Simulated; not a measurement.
# Atoms in WO₃

WO₃ (space group Cmcm, No. 63); a = 5.401 Å, b = 5.414 Å and c = 7.422 Å. This is the relaxed structure, by LDA.

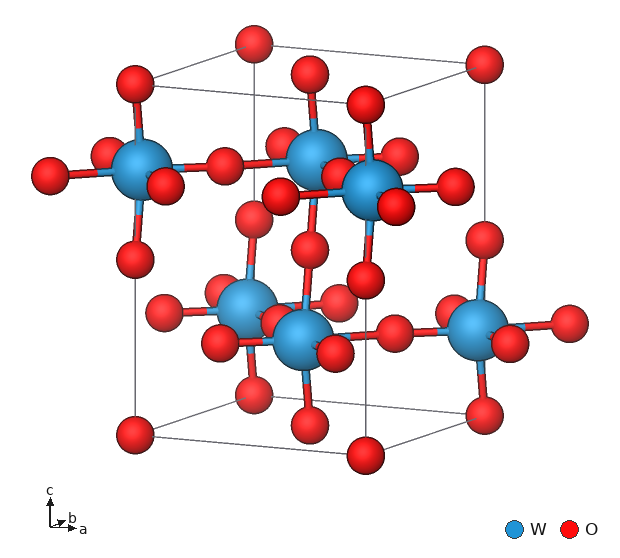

The frame is the conventional cell. Atoms beyond the cell are drawn where they complete the neighbours of those inside.

## Questions

1. How many O atoms surround each W, and how are they arranged?
2. And seen from O: to which atoms is it bound?
3. Which formula do these two numbers give?

## Answers

1. Six O, at the corners of a distorted octahedron, four at 1.78–1.88 Å and two at 2.06 Å.
2. To two W.
3. Each W has 6 bonds to O and each O has 2 to W, so there are 6/2 = 3 O for each W: WO₃.

The run says nothing on whether this crystal structure is the stable one.

Measured cost: 2.6 min on 8 threads of Intel Xeon at 2.70GHz, shared host (cell relaxation, LDA, spin-orbit, WO3, 8 atoms, k-mesh 6×4×6, cutoff 420 eV).
